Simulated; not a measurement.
# Single-point calculation, with input and output: Cu

- system: Cu (1 atom in the cell)
- method: DFT, revPBE, plane waves, PAW, no spin polarisation

The structure derives from a Materials Project entry. Figures and captions count atoms from 1; the log counts them from 0 in places.

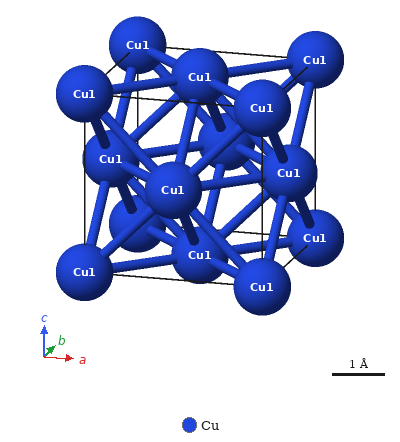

*The structure (ball-and-stick view of the cell 4 times as large as that of the calculation, set on its symmetry axes, seen slightly off an axis; atoms are numbered from 1 in the order of the input).*

Near neighbours in the crystal (not all of them lie inside the picture): Cu has 12 Cu at 2.57 Å.

**The input**
```yaml
crystal:
  lattice:
    - [0.0, 1.8149014051, 1.8149014051]
    - [1.8149014051, 0.0, 1.8149014051]
    - [1.8149014051, 1.8149014051, 0.0]
  atoms:
    - { symbol: Cu, position: [0.0, 0.0, 0.0] }
kpoints:
  mp_grid: { grid: [20, 20, 20] }
hamiltonian:
  xc: revpbe
scf:
  occupations: { method: gaussian, width: 0.1 }
output:
  forces: true
  eigenvalues: true
  stress: true
```

Launched with:
```bash
dft run input.yaml --threads 4 --pin off --max-ram 8192MiB --backend cpu --events-out ev --progress --plain --runs-dir out
```

**Log**
```
Engine: dft, x86_64-unknown-linux-gnu
Pseudopotentials: kind: paw
Pseudopotential: Cu, paw, valence charge 19, recommended cutoff 420 eV (normal), Cu.paw
Functional definition: revPBE
  parameter kappa = 1.245
  parameter beta = 0.06672455060314922
  exchange = pbe_x(kappa = kappa, mu = beta*pi^2/3)
  correlation = pbe_c(beta = beta)
Crystal: 1 atoms, lattice volume = 11.956 Å³
Basis set: ecut = 420 eV, 259 PW (Γ), exchange–correlation on 36×36×36 points (8 copies of the dense FFT grid, shifted against one another)
Bands: 14, of which v1, the nominal top of the filled ones, is band 10 counted from 1 (9 counted from 0)
Symmetry: 48 space group operations
Space group: Fm-3m (ITA 225), of the structure as read, at distance tolerance 2.3e-5 Å
k-points: 256 of 8000
Non-local potential: Cu, projectors of the file, l = 0: 3, l = 1: 2, l = 2: 3, l = 3: 1
PAW form: soft (Blöchl's): semilocal exchange-correlation on the pseudo side does not see the compensation charge
PAW frozen core: Cu, regenerated for the run's functional, and the local potential with it (the file was generated under x = pbe(κ = 0.804, μ = 0.2195149727645171), c = pbe(β = 0.06672455060314922))
PAW one-centre angular grid: Cu, 590 points (default); XC on 64 Gauss nodes
Initial density: superposition of atomic densities (neutral atoms: chi_scale 0, normalization atom), corrected by the library's trained network
Initial wavefunctions: pseudopotential atomic-orbital guess
Functional: x = revpbe(κ = 1.245, μ = 0.2195149727645171), c = pbe(β = 0.06672455060314922)
SCF iter   1: F=—  HF=-6628.872871 eV  |F-HF|=—  |Δ(HF+E_count)|=         —  Δρ=7.35e-3  dr2=3.24e-3  ethr=1.77e-3  ⟨swp⟩=5.2  Hψ=17814  notcnv=0
preconditioner: auto → none  [metal: Δε(μ)=0.066 eV  Ē_g=16.946 eV  σ=0.100 eV  W_gap=0.35  n_scr=0 (ndim 8)  ℏωp=35.6 eV  f_vac=0.000  D(μ)=0.27/eV (n_scr^D=0)]
SCF iter   2: F=—  HF=-6628.872271 eV  |F-HF|=—  |Δ(HF+E_count)|=   6.00e-4  Δρ=4.64e-4  dr2=1.01e-5  ethr=1.71e-5  ⟨swp⟩=1.9  Hψ=6770  notcnv=0
SCF iter   3: F=—  HF=-6628.872283 eV  |F-HF|=—  |Δ(HF+E_count)|=   1.17e-5  Δρ=4.26e-4  dr2=7.56e-6  ethr=5.32e-8  ⟨swp⟩=2.0  Hψ=5960  notcnv=0
SCF iter   4: F=—  HF=-6628.872292 eV  |F-HF|=—  |Δ(HF+E_count)|=   8.93e-6  Δρ=5.69e-5  dr2=1.25e-7  ethr=3.98e-8  ⟨swp⟩=2.0  Hψ=3964  notcnv=0
iter 5 did not close the SCF: its close was put off for the readings that it lacked (scf_convergence_deferred on its scf_iter line)
SCF iter   5: F=-6628.872292 eV  HF=-6628.872292 eV  |F-HF|=8.32e-10  |Δ(HF+E_count)|=   2.01e-7  Δρ=3.95e-6  dr2=5.95e-10  ethr=6.59e-10  ⟨swp⟩=2.7  Hψ=5874  notcnv=0
SCF iter   6: F=-6628.872292 eV  HF=-6628.872292 eV  |F-HF|=3.64e-12  |Δ(HF+E_count)|=  8.92e-10  Δρ=2.08e-7  dr2=1.51e-12  ethr=3.13e-12  ⟨swp⟩=2.3  Hψ=11569  notcnv=0
SCF 1 converged in 6 iterations: F = -6628.872292 eV  dr2 = 1.51e-12
  greatest PAW one-centre occupation: 1.000 electrons in one spin orbital (limit 2), on the Cu atom at site 0 (counted from 0), in its partial waves of l = 0
```

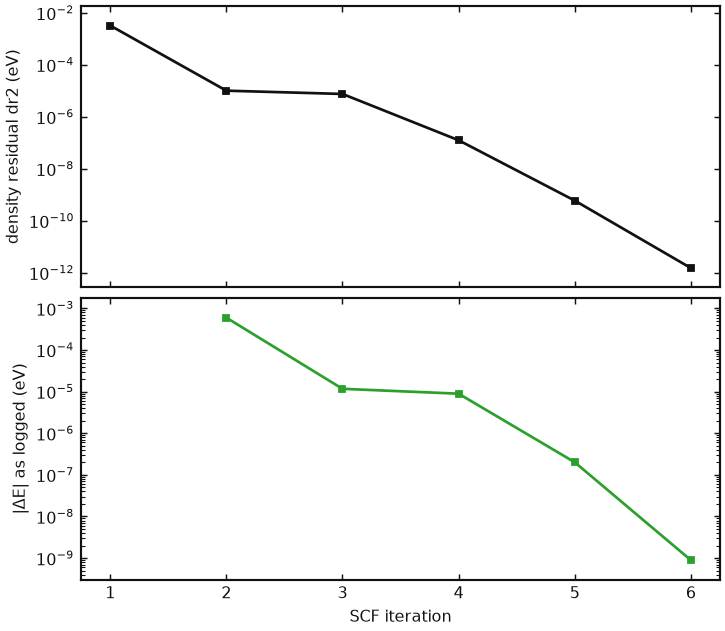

*Convergence of the self-consistent field: density residual dr2 and size of the energy change against the SCF iteration.*

The residual falls at every step.

```
SCF converged after 6 iterations
Free energy (F): -6628.872292 eV
Harris-Foulkes:  -6628.872292 eV  (|F-HF|=3.64e-12)
Internal energy: -6628.870938 eV  (E = F + TS)
E sigma→0 (E₀):  -6628.871615 eV
Entropy (-TS):   -0.001354 eV (-1.354 meV/atom)
Fermi energy:    16.590721 eV
--- Per-component energies (eV) ---
  E_band       = -362.077489
  E_kinetic    = 299.644279
  E_local      = -4073.452527  (includes V_loc(G=0)·N_el)
  E_nonlocal   = 389.727656
  E_hartree    = 1794.586625
  E_xc         = -89.503822
  E_vxc        = -115.379436  (∫ρ·V_xc dr)
  E_paw        = -1666.833129  (= ΣΔE_a)
  E_vpaw       = -451.790955  (= ΣTr[D̂ρ^β])
  E_aug_tail   = 0.000260  (compensation charges beyond the density's cutoff)
  E_ewald      = -3283.010327
  E_core_change = -0.029953  (= ΣΔE_core)
  E_smearing   = -0.001354  (= −TS)
  E_closure    = 0.000000  (closes the sum)
  Σ components = -6628.872292   (vs F -6628.872292, Δ=0.00e0)
--- Forces (eV/Å), atoms counted from 1 ---
  atom   1  Cu    -0.00000000     0.00000000     0.00000000
  max |Σ_I F_I| component: 8.22e-33 eV/Å
--- Stress (GPa, compression-positive) ---
        3.501035       0.000000       0.000000
        0.000000       3.501035      -0.000000
        0.000000      -0.000000       3.501035
  P = ⅓ Tr σ = 3.5010 GPa (35.010 kbar)
--- Band table (eV; the first three rows and the last of 256) ---
  k-point 0: bands = ["-96.0336", "-53.2930", "-53.2930", "-53.2930", "7.3054", "13.6541", "13.6541", "13.6541", "14.4687", "14.4687", "39.0867", "41.5743", "41.5743", "41.5743"]
  k-point 1: bands = ["-96.0332", "-53.2955", "-53.2934", "-53.2934", "7.3959", "13.6348", "13.6714", "13.6714", "14.4618", "14.4618", "38.5687", "40.3775", "41.2668", "41.2668"]
  k-point 2: bands = ["-96.0323", "-53.3027", "-53.2945", "-53.2945", "7.6649", "13.5811", "13.7178", "13.7178", "14.4463", "14.4463", "36.5095", "39.7806", "40.6745", "40.6745"]
  k-point 255: bands = ["-96.0164", "-53.3611", "-53.3611", "-53.3327", "12.5424", "13.1449", "13.1449", "14.4266", "15.1756", "22.7527", "22.7527", "24.8395", "25.2976", "44.5911"]
```

**Summary**

| quantity | value |
| --- | --- |
| outcome | converged |
| space group (tolerance 0.01 Å) | Fm-3m (225) |
| electrons treated | 19 |
| free energy | −6628.8723 eV |
| Fermi energy | 16.591 eV |
| gap on the k-point mesh | none (metallic) |
| pressure | 3.50 GPa |
| largest force (length of the vector) | under 0.001 eV/Å |
| hardware | 4 threads of Intel Xeon @ 2.70GHz, 189 GiB of memory available, shared host |
| wall time | 1.4 s (CPU time 3.7 s) |
| peak memory | 0.35 GiB |

**Remarks**

Settings chosen away from the usual ones: hamiltonian.xc set to revpbe (from pbe); basis.ecutwfc removed.
